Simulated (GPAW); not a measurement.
# How Li absorbs and reflects light

Aim: the dielectric function of Li, and the optical constants that follow from it.

Main program and level: GPAW 26.7.0; DFT, PBE, plane-wave PAW (GPAW data sets), scalar-relativistic, RPA, optical limit.

## Step 1: Set-up

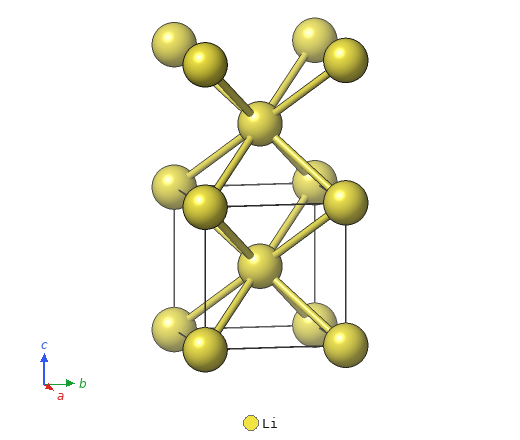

Start, viewed slightly off an axis; lithium yellow. 1×1×2 cells are drawn. This picture shows the conventional cell, with its axes. Some periodic images of atoms are drawn too.

## Step 2: Ground state

First the ground state: is it a metal or has it a gap?

This step: DFT, PBE, plane-wave PAW (GPAW data sets), scalar-relativistic, ground state (GPAW 26.7.0).

Input file gs.py:

```python
from ase import Atoms
from ase.dft.bandgap import bandgap
from gpaw import GPAW, PW, FermiDirac

atoms = Atoms(['Li'],
              cell=[[-1.754650000000, 1.754650000000, 1.754650000000],
                    [1.754650000000, -1.754650000000, 1.754650000000],
                    [1.754650000000, 1.754650000000, -1.754650000000]],
              scaled_positions=[[0.000000000000, 0.000000000000, 0.000000000000]],
              pbc=[True, True, True])
atoms.calc = GPAW(mode=PW(500), xc='PBE', kpts={'size': (9, 9, 9), 'gamma': True},
                  occupations=FermiDirac(0.05), maxiter=150, txt='gs.txt')
print('energy (eV)', atoms.get_potential_energy())
print('Fermi level (eV)', atoms.calc.get_fermi_level())
print('valence electrons', atoms.calc.get_number_of_electrons())
print('gap (eV)', bandgap(atoms.calc, output=None)[0])
print('direct gap (eV)', bandgap(atoms.calc, direct=True, output=None)[0])
atoms.calc.write('gs.gpw')
```

The run is started by

```console
OMP_NUM_THREADS=1 python gs.py
```

Numbers of over 12 decimals in the logs are rounded to 6 here.

The log of the run:

```text
__  _  _
 | _ |_)|_||  |
 |__||  | ||/\| - 26.7.0

Versions:
  Python: 3.12.14
  ASE:    3.29.0
  Numpy:  2.5.5
  Scipy:  1.18.1
  Libxc:  7.0.0

Input parameters:
  mode=PW(ecut=500.0),
  kpts=MonkhorstPack(size=(9, 9, 9), gamma=True),
  maxiter=150,
  occupations=Occupations(name='fermi-dirac', width=0.05, fixmagmom=False),
  xc=XC(name='PBE')

Diagonalizing LCAO Hamiltonian
Converting LCAO to pw mode

       Li

Atoms  # Å, Bohr magnetons
|   | symbol |        x |        y |        z |    initial magnetic moments |
| 0 |     Li | 0.000000 | 0.000000 | 0.000000 | ( 0.0000,  0.0000,  0.0000) |

Unit cell  # Å
| periodic |         x |         y |         z |  lengths |     angles |
|      yes | -1.754650 |  1.754650 |  1.754650 | 3.039143 | 109.471221 |
|      yes |  1.754650 | -1.754650 |  1.754650 | 3.039143 | 109.471221 |
|      yes |  1.754650 |  1.754650 | -1.754650 | 3.039143 | 109.471221 |

Number of symmetries: 48
Symmetry operations  # r_c * U_cc + t_c -> r_c
|    | kind |            matrix            |
|  0 |  σ   |  1, 1, 1,  0, 0,-1,  0,-1, 0 |
|  1 |  C4  |  1, 1, 1,  0, 0,-1, -1, 0, 0 |
|  2 |  C2  |  1, 1, 1,  0,-1, 0,  0, 0,-1 |
|  3 |  S6  |  1, 1, 1,  0,-1, 0, -1, 0, 0 |
|  4 |  S6  |  1, 1, 1, -1, 0, 0,  0, 0,-1 |
|  5 |  C4  |  1, 1, 1, -1, 0, 0,  0,-1, 0 |
|  6 |  E   |  1, 0, 0,  0, 1, 0,  0, 0, 1 |
|  7 |  σ   |  1, 0, 0,  0, 1, 0, -1,-1,-1 |
|  8 |  σ   |  1, 0, 0,  0, 0, 1,  0, 1, 0 |
|  9 |  C3  |  1, 0, 0,  0, 0, 1, -1,-1,-1 |
| 10 |  C3  |  1, 0, 0, -1,-1,-1,  0, 1, 0 |
| 11 |  σ   |  1, 0, 0, -1,-1,-1,  0, 0, 1 |
| 12 |  σ   |  0, 1, 0,  1, 0, 0,  0, 0, 1 |
| 13 |  C2  |  0, 1, 0,  1, 0, 0, -1,-1,-1 |
| 14 |  C3  |  0, 1, 0,  0, 0, 1,  1, 0, 0 |
| 15 |  S4  |  0, 1, 0,  0, 0, 1, -1,-1,-1 |
| 16 |  S4  |  0, 1, 0, -1,-1,-1,  1, 0, 0 |
| 17 |  C3  |  0, 1, 0, -1,-1,-1,  0, 0, 1 |
| 18 |  C3  |  0, 0, 1,  1, 0, 0,  0, 1, 0 |
| 19 |  S4  |  0, 0, 1,  1, 0, 0, -1,-1,-1 |
| 20 |  σ   |  0, 0, 1,  0, 1, 0,  1, 0, 0 |
| 21 |  C3  |  0, 0, 1,  0, 1, 0, -1,-1,-1 |
| 22 |  C2  |  0, 0, 1, -1,-1,-1,  1, 0, 0 |
| 23 |  S4  |  0, 0, 1, -1,-1,-1,  0, 1, 0 |
| 24 |  C4  |  0, 0,-1,  1, 1, 1,  0,-1, 0 |
| 25 |  σ   |  0, 0,-1,  1, 1, 1, -1, 0, 0 |
| 26 |  S6  |  0, 0,-1,  0,-1, 0,  1, 1, 1 |
| 27 |  C2  |  0, 0,-1,  0,-1, 0, -1, 0, 0 |
| 28 |  C4  |  0, 0,-1, -1, 0, 0,  1, 1, 1 |
| 29 |  S6  |  0, 0,-1, -1, 0, 0,  0,-1, 0 |
| 30 |  S6  |  0,-1, 0,  1, 1, 1,  0, 0,-1 |
| 31 |  C4  |  0,-1, 0,  1, 1, 1, -1, 0, 0 |
| 32 |  C4  |  0,-1, 0,  0, 0,-1,  1, 1, 1 |
| 33 |  S6  |  0,-1, 0,  0, 0,-1, -1, 0, 0 |
| 34 |  σ   |  0,-1, 0, -1, 0, 0,  1, 1, 1 |
| 35 |  C2  |  0,-1, 0, -1, 0, 0,  0, 0,-1 |
| 36 |  C2  | -1, 0, 0,  1, 1, 1,  0, 0,-1 |
| 37 |  S6  | -1, 0, 0,  1, 1, 1,  0,-1, 0 |
| 38 |  S6  | -1, 0, 0,  0, 0,-1,  1, 1, 1 |
| 39 |  C2  | -1, 0, 0,  0, 0,-1,  0,-1, 0 |
| 40 |  C2  | -1, 0, 0,  0,-1, 0,  1, 1, 1 |
| 41 |  i   | -1, 0, 0,  0,-1, 0,  0, 0,-1 |
| 42 |  S4  | -1,-1,-1,  1, 0, 0,  0, 1, 0 |
| 43 |  C3  | -1,-1,-1,  1, 0, 0,  0, 0, 1 |
| 44 |  C3  | -1,-1,-1,  0, 1, 0,  1, 0, 0 |
| 45 |  σ   | -1,-1,-1,  0, 1, 0,  0, 0, 1 |
| 46 |  S4  | -1,-1,-1,  0, 0, 1,  1, 0, 0 |
| 47 |  C2  | -1,-1,-1,  0, 0, 1,  0, 1, 0 |

BZ-sampling:
  Number of BZ points: 729
  Number of IBZ points: 35

  Monkhorst-Pack size: [9, 9, 9]
  Monkhorst-Pack shift: [0, 0, 0]

K-points  # in reciprocal-cell coordinates
|     |                                coordinates |     weight |
|   0 | (  0.00000000,   0.00000000,   0.00000000) | 0.00137174 |
|   1 | (  0.11111111,   0.00000000,   0.00000000) | 0.01646091 |
|   2 | (  0.11111111,   0.11111111,  -0.11111111) | 0.00823045 |
|   3 | (  0.22222222,   0.00000000,  -0.11111111) | 0.03292181 |
|   4 | (  0.22222222,   0.00000000,   0.00000000) | 0.01646091 |
|   5 | (  0.22222222,   0.11111111,  -0.11111111) | 0.03292181 |
|   6 | (  0.22222222,   0.22222222,  -0.22222222) | 0.00823045 |
|   7 | (  0.33333333,  -0.11111111,  -0.11111111) | 0.01097394 |
|   8 | (  0.33333333,   0.00000000,  -0.11111111) | 0.06584362 |
|   9 | (  0.33333333,   0.00000000,   0.00000000) | 0.01646091 |
| ... |                                            |            |
|  34 | (  0.44444444,   0.44444444,   0.44444444) | 0.01097394 |

Plane wave coefficients: 563
Cutoff: 500.0 eV

Spin-components: 1 (collinear spins)
Bands:           4
Projectors:      3
Spin-degeneracy: 2
Datatype:        complex128

Parallelization:
  kpt:    1
  domain: 1
  band:   1

Density:
  Valence electrons: 1.0
  Components: 1
  Grid points: [16 16 16]
  Charge: 0.0  # |e|

Potential:
  Grid points: [16 16 16]

species:
  Li:
    name:    Lithium
    id:
    Z:       3.0
    valence: 1
    core:    2
    charge:  0.0  # [|e|]
    compensation charges:
      type: gauss
      rc: 0.33  # [Å]
      lmax: 2
    cutoffs:
      filter: 1.91  # [Å]
      core: 2.55  # [Å]
    projectors
    | kind |    occ | energy [eV] | rcut [Å] |
    |   2s |  1.000 |      -2.874 |    1.058 |
    |   2p |  0.000 |      -1.090 |    1.058 |
    |    s |        |      24.337 |    1.058 |

    Using partial waves for Li as LCAO basis

Reference energy: -202.787820  # eV

eigensolver:
  PPCG
  Converge bands: occupied
  niter=2

density mixing:
  MSR1-Mixer
  Pratt-step length: 0.05
  Maximum mixing coefficient: 0.75
  Old densities: 10
  SVD Regularization: 0.005
  Good broyden scale: 1.0
  Trust region scale: 1.0
  Backstep threshold: 4.0
  History deletion threshold: 6.0
  Fourier metric: weight=20.0, sigma=0.015

occupation numbers:
  Fermi-Dirac:
    width: 0.0500  # eV

poisson solver:
  ecut: 4000.0  # eV

xc functional:
  name: PBE with 2 nearest neighbor stencil

convergence criteria:
- Maximum [total energy] change in last 3 cyles: 0.0005 eV / valence electron
- Maximum integral of absolute [dens]ity change: 0.0001 electrons / valence electron
- Maximum integral of absolute [eigenst]ate change: 4e-08 eV^2 / valence electron
maximum number of iterations: 150

SCF iterations
|iter     |      energy | eigst |  dens |
|iter:   1||   -1.911291 | -0.21 |       |
|iter:   2||   -1.909950 | -3.06 | -1.29 |
|iter:   3||   -1.900626 | -3.62 | -1.31 |
|iter:   4||   -1.900295 | -3.70 | -1.77 |
|iter:   5||   -1.900304c| -5.32 | -2.57 |
|iter:   6||   -1.900305c| -7.03 | -3.10 |
|iter:   7||   -1.900305c| -8.23c| -4.71c|

Converged in 7 steps
SCF loop duration: 0.706 s (0.101 s/step)
Energy contributions relative to reference atoms: (reference = -202.787820)

Energy contributions:
  Kinetic:           1.538203
  Coulomb:          -1.384781
  Zero:             -0.006940
  External:          0.000000
  Xc:               -2.044226
  Entropy:          -0.005121
  Spinorbit:         0.000000
  ----------------------------
  Free energy:      -1.902866
  Extrapolated:     -1.900305

dipole moment: (-1.009884, -1.009884, -1.009884)  # |e|*Ang

Fermi level: 0.164
Eigenvalues  # (at kpt = [0.000, 0.000, 0.000])
| band index |      eig [eV] | occ [0-2] |
|          0 |        -3.302 |     2.000 |
|          1 |        14.244 |     0.000 |
|          2 |        14.244 |     0.000 |
|          3 |        14.244 |     0.000 |

No gap
No difference between direct/indirect transitions

--- standard output ---
energy (eV) -1.900305
Fermi level (eV) 0.163988
valence electrons 1.0
gap (eV) 0.0
direct gap (eV) 0.0
```

Wall time 1.8 s (1 thread of Arm Neoverse V2, shared host); peak memory 0.12 GiB.

Read-outs, printed or worked out from the files:

```
energy       : -1.900 eV
Fermi energy : 0.1640 eV
electrons    : 1
```

There are states at the Fermi level within the smearing, so the occupations stay smeared and the carriers get a Drude term.

## Step 3: Bands for the response

The response needs many more empty bands than the density does.

This step: DFT, PBE, plane-wave PAW (GPAW data sets), scalar-relativistic, bands at fixed density (GPAW 26.7.0).

Input file nscf.py:

```python
from ase.dft.bandgap import bandgap
from gpaw import GPAW, FermiDirac

calc = GPAW('gs.gpw').fixed_density(kpts={'size': (17, 17, 17), 'gamma': True}, nbands=26, convergence={'bands': 20},
                                    occupations=FermiDirac(0.05), txt='nscf.txt')
print('gap (eV)', bandgap(calc, output=None)[0])
print('direct gap (eV)', bandgap(calc, direct=True, output=None)[0])
print('top band over the Fermi level (eV)', min(calc.get_eigenvalues(kpt=k)[19] for k in range(len(calc.get_ibz_k_points()))) - calc.get_fermi_level())
calc.write('full.gpw', mode='all')
```

The run is started by

```console
OMP_NUM_THREADS=1 python nscf.py
```

The log of the run:

```text
Diagonalizing LCAO Hamiltonian
Converting LCAO to pw mode
convergence criteria:
- Maximum integral of absolute [eigenst]ate change: 4e-08 eV^2 / valence electron
maximum number of iterations: 150

SCF iterations
|iter     |      energy | eigst |  dens |
|iter:   1||             | +4.50 |       |
|iter:   2||             | +2.70 |       |
|iter:   3||             | -0.03 |       |
|iter:   4||             | -1.68 |       |
|iter:   5||             | -2.72 |       |
|iter:   6||             | -3.27 |       |
|iter:   7||             | -3.64 |       |
|iter:   8||             | -4.03 |       |
|iter:   9||             | -4.47 |       |
|iter:  10||             | -4.89 |       |
|iter:  11||             | -5.25 |       |
|iter:  12||             | -5.70 |       |
|iter:  13||             | -6.13 |       |
|iter:  14||             | -6.48 |       |
|iter:  15||             | -6.98 |       |
|iter:  16||             | -7.59c|       |
SCF steps: 16
  __  _  _
 | _ |_)|_||  |
 |__||  | ||/\| - 26.7.0

Versions:
  Python: 3.12.14
  ASE:    3.29.0
  Numpy:  2.5.5
  Scipy:  1.18.1
  Libxc:  7.0.0

Input parameters:
  mode=PW(ecut=500.0),
  convergence={'bands': 20},
  gpts=array([16, 16, 16]),
  kpts=MonkhorstPack(size=(17, 17, 17), gamma=True),
  maxiter=150,
  nbands=26,
  occupations=Occupations(name='fermi-dirac', width=0.05, fixmagmom=False),
  parallel={},
  xc=XC(name='PBE')

--- standard output ---
gap (eV) 0.0
direct gap (eV) 0.0
top band over the Fermi level (eV) 44.837281
```

Run time: 32 s. Hardware: 1 thread; peak memory 0.17 GiB.

## Step 4: Dielectric function, RPA

Transitions between filled and empty bands, summed over the zone, give the optical response, so mesh, band count and broadening shape it.

The induced potential is part of this response.

This step: DFT, PBE, plane-wave PAW (GPAW data sets), scalar-relativistic, RPA, optical limit (GPAW 26.7.0).

Input file df.py:

```python
from gpaw.response.df import DielectricFunction

df = DielectricFunction('full.gpw', frequencies={'type': 'nonlinear', 'domega0': 0.03, 'omega2': 8},
                        ecut=50,
                        eta=0.15,
                        nbands=20,
                        rate=0.05,
                        txt='df.txt')
for direction in ['x']:
    df.get_dielectric_function(xc='RPA', direction=direction, filename=f'df_{direction}.csv')
```

The run is started by

```console
OMP_NUM_THREADS=1 python df.py
```

The log of the run:

```text
Using integrator: PointIntegrator
NonLinearFrequencyDescriptor(from 0.000 to 65.392 eV, 498 points)
Nonperiodic BCs:  [False False False]
Using integrator: PointIntegrator
NonLinearFrequencyDescriptor(from 0.000 to 65.392 eV, 498 points)
Nonperiodic BCs:  [False False False]
Using integrator: PointIntegrator

Calculating chi0 body with:
    Ground state adapter containing:
    Number of spins: 1
    Number of kpoints: 4913
    Number of irreducible kpoints: 165
    Number of completely occupied states: 0
    Number of partially occupied states: 1

    Linear response parametrization:
    q_c: [0.0, 0.0, 0.0]
    Number of frequency points: 498
    Planewave cutoff: 50.0
    Number of bands: 20
    Number of planewaves: 19
    Broadening (eta): 0.15

Integrating chi0 body.

Symmetries of q_c:
    Direct symmetries (Uq -> q): 48
    Indirect symmetries (TUq -> q): 0
In total 48 allowed symmetries.

165 groups of equivalent kpoints. 96.641563% reduction.

Integral kind: spectral function

Calculating chi0 optical extensions with:
    Ground state adapter containing:
    Number of spins: 1
    Number of kpoints: 4913
    Number of irreducible kpoints: 165
    Number of completely occupied states: 0
    Number of partially occupied states: 1

    Linear response parametrization:
    Number of frequency points: 498
    Planewave cutoff: 50.0
    Number of bands: 20
    Number of planewaves: 19
    Broadening (eta): 0.15
Integrating chi0 head and wings.

Symmetries of q_c:
    Direct symmetries (Uq -> q): 48
    Indirect symmetries (TUq -> q): 0
In total 48 allowed symmetries.

165 groups of equivalent kpoints. 96.641563% reduction.

Integral kind: spectral function wings

Calculating drude chi0 with:
    Number of frequency points:498
    Plasma frequency decay rate: 0.05 eV

    Ground state adapter containing:
    Number of spins: 1
    Number of kpoints: 4913
    Number of irreducible kpoints: 165
    Number of completely occupied states: 0
    Number of partially occupied states: 1

Symmetries of q_c:
    Direct symmetries (Uq -> q): 48
    Indirect symmetries (TUq -> q): 0
In total 48 allowed symmetries.

165 groups of equivalent kpoints. 96.641563% reduction.

Integral kind: intraband
Plasma frequency:
[[7.13+0.j 0.  +0.j 0.  -0.j]
 [0.  +0.j 7.13+0.j 0.  -0.j]
 [0.  -0.j 0.  -0.j 7.13+0.j]]
```

Wall time 3.2 s (1 thread); peak memory 0.14 GiB.

Read-outs, printed or worked out from the files:

- centre of weight of the strongest loss peak in the window: 7.592 eV

Some rows of df_x.csv (energy; Re and Im without local fields; Re and Im with them):

```text
0.000000, 20314.527966, 0.000000, 20314.517268, 0.000000
0.429336, -263.172621, 62.464975, -263.183409, 62.464912
0.878195, -63.834227, 7.453837, -63.845309, 7.453700
1.347938, -26.441092, 2.075162, -26.452748, 2.074925
1.840057, -13.540668, 0.826309, -13.553330, 0.825914
2.356191, -7.652759, 0.410953, -7.667231, 0.410238
2.898142, -4.438799, 0.275812, -4.457005, 0.273956
3.467895, -2.298393, 0.512068, -2.326326, 0.499932
4.067647, -1.453000, 0.418232, -1.478749, 0.404872
4.699832, -1.503562, 0.643379, -1.501970, 0.632042
5.367152, -0.661794, 0.819815, -0.654755, 0.786671
6.072622, -0.351008, 0.321638, -0.358047, 0.306596
6.819608, -0.263263, 0.265453, -0.261219, 0.257258
7.611886, 0.044839, 0.355034, 0.055743, 0.335954
8.453705, 0.237139, 0.225177, 0.241307, 0.208695
9.349861, 0.305556, 0.152691, 0.311456, 0.146561
10.305790, 0.352357, 0.137091, 0.361805, 0.140972
11.327680, 0.449442, 0.144553, 0.463871, 0.151372
12.422601, 0.532047, 0.132306, 0.550374, 0.143315
13.598673, 0.597313, 0.079761, 0.603775, 0.091319
```

Sum at mesh points, not converged in k. Table of Im ε, E ∥ x by photon energy; read off at these points:

| photon energy (eV) | Im ε, E ∥ x |
| --- | --- |
| 1 | 5.06 |
| 2 | 0.649 |
| 3 | 0.273 |
| 4 | 0.386 |
| 5 | 0.472 |
| 6 | 0.268 |
| 7 | 0.219 |
| 8 | 0.242 |
| 9 | 0.217 |
| 10 | 0.221 |
| 11 | 0.164 |
| 12 | 0.132 |
| 13 | 0.113 |

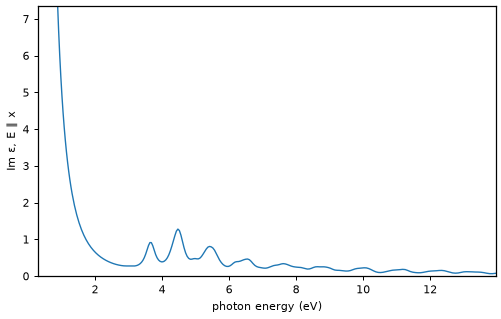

Im ε, E ∥ x, plotted against photon energy. Below 1 eV the curve runs off the scale.

Values under 1 per cm are given as 1; sum at mesh points, not converged in k. Absorption coefficient, E ∥ x against photon energy:

| photon energy (eV) | absorption coefficient, E ∥ x (1/cm) |
| --- | --- |
| 1.01 | 7.1e5 |
| 1.99 | 6.8e5 |
| 3.02 | 6.1e5 |
| 3.98 | 5.4e5 |
| 4.98 | 5.1e5 |
| 6.02 | 4.1e5 |
| 6.99 | 3.2e5 |
| 8.03 | 2.3e5 |
| 9.02 | 1.9e5 |
| 10.03 | 1.7e5 |
| 11.03 | 1.3e5 |
| 12.02 | 1.1e5 |
| 13.00 | 93672 |

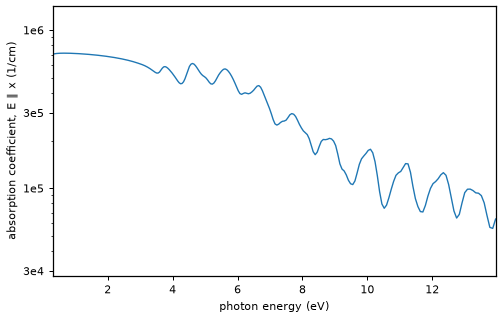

Absorption coefficient, E ∥ x, plotted against photon energy.

Sum at mesh points, not converged in k. Table of Im ε, E ∥ x by photon energy; read off at these points:

```
photon energy (eV)  without local fields  with local fields
                 1                  5.07               5.06
                 2                 0.649              0.649
                 3                 0.276              0.273
                 4                 0.397              0.386
                 5                 0.489              0.472
                 6                 0.280              0.268
                 7                 0.230              0.219
                 8                 0.254              0.242
                 9                 0.222              0.217
                10                 0.231              0.221
                11                 0.172              0.164
                12                 0.140              0.132
                13                 0.112              0.113
```

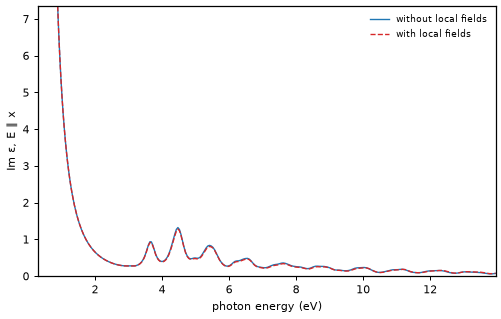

Im ε, E ∥ x against photon energy. Below 1 eV the curve runs off the scale.

The reflectivity at normal incidence, E ∥ x has structure finer than the step of the table below, so its rows give means over 0.5 eV, whole bins alone (the curve runs from 0.305 to 14.0 eV). Peaks (eV: height): 3.94: 81.8, 4.79: 70.0, 5.87: 66.5, 6.82: 49.7.

Sum at mesh points, not converged in k. Reflectivity at normal incidence, E ∥ x against photon energy; means over each step:

```csv
photon energy (eV),"reflectivity at normal incidence, E ∥ x (%)"
1.0,97.2
1.5,97.1
2.0,96.9
2.5,96.4
3.0,94.6
3.5,80.2
4.0,75.2
4.5,53.4
5.0,60.6
5.5,48.7
6.0,56.2
6.5,39.7
7.0,40.8
7.5,21.5
8.0,20.2
8.5,12.0
9.0,10.9
9.5,6.43
10.0,5.48
10.5,4.45
11.0,3.08
11.5,3.08
12.0,1.98
12.5,2.21
13.0,1.56
13.5,1.60
```

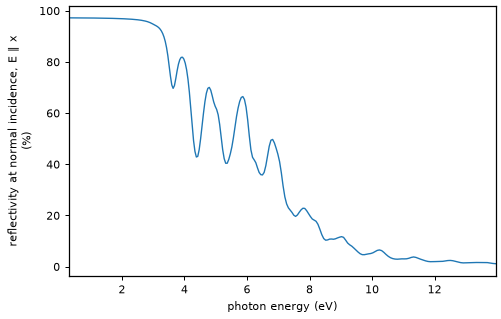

Reflectivity at normal incidence, E ∥ x against photon energy.

The loss function −Im 1/ε at q → 0, E ∥ x has structure finer than the step of the table below, so its rows give means over 1 eV, whole bins alone (the curve runs from 0.305 to 14.0 eV). Peaks (eV: height): 7.2: 4.42, 7.9: 3.68.

Sum at mesh points, not converged in k. The loss function −Im 1/ε at q → 0, E ∥ x by energy loss; means over each step:

```csv
energy loss (eV),"loss function −Im 1/ε at q → 0, E ∥ x"
1,0.00212
2,0.00529
3,0.0257
4,0.246
5,0.492
6,1.07
7,2.83
8,3.13
9,1.80
10,0.916
11,0.540
12,0.369
13,0.278
```

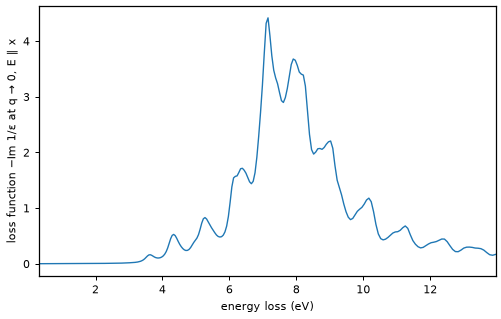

Loss function −Im 1/ε at q → 0, E ∥ x, plotted against energy loss.

At chosen wavelengths:

```
wavelength (nm)     n      k  R (%)    1/α
           1550  0.56  8.801   97.2  14 nm
            532  0.08  2.807   96.7  15 nm
            450  0.06  2.268   95.9  16 nm
            365  0.12  1.603   87.3  18 nm
            308  0.15  1.275   79.4  19 nm
            248  0.24  0.992   62.2  20 nm
            193  0.35  0.620   36.2  25 nm
```

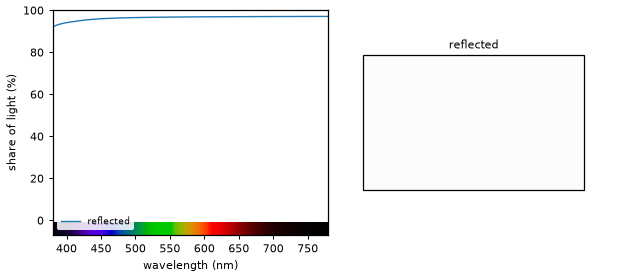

Light reflected across the visible range, with the colour that it makes of daylight (sRGB).

A polished face would reflect 97 % of daylight and look near white (CIE x = 0.313, y = 0.330 under D65).

## Step 5: Results

| Quantity | Value |
| --- | --- |
| centre of weight of the strongest loss peak in the window, first axis | 7.59 eV |

In words: At this level (PBE, RPA) Li is a metal. The mesh is too coarse to trust the carriers' weight, the reflectivity or the colour to better than tens of per cent. A polished face would reflect 97 % of daylight and look near white (CIE x = 0.313, y = 0.330 under D65). The carriers' damping of 0.05 eV is typed, not computed; it shapes the response at the lowest energies. GPAW's carrier term has the form −ωp²/(ω + i·rate)², which damps like twice the rate and fails at low energy, so the curves leave the lowest energies out. The sum runs over mesh points 0.15 Å⁻¹ apart with no interpolation, so peaks are partly noise of the mesh, and the Drude plasma energy, a sum over the Fermi surface, isn't converged.

[Machine, clock and banner lines and Python warnings are left out of the logs.]

[Logs are printed without paths, hosts, clocks, repeated set-up lines and the standing remarks that a program may print on its own settings, such as how far it seeks lower states.]

[Hosts, paths, dates, database ids (printed as entryN), source tags and the programs' standing remarks are cut or masked in the printed files.]
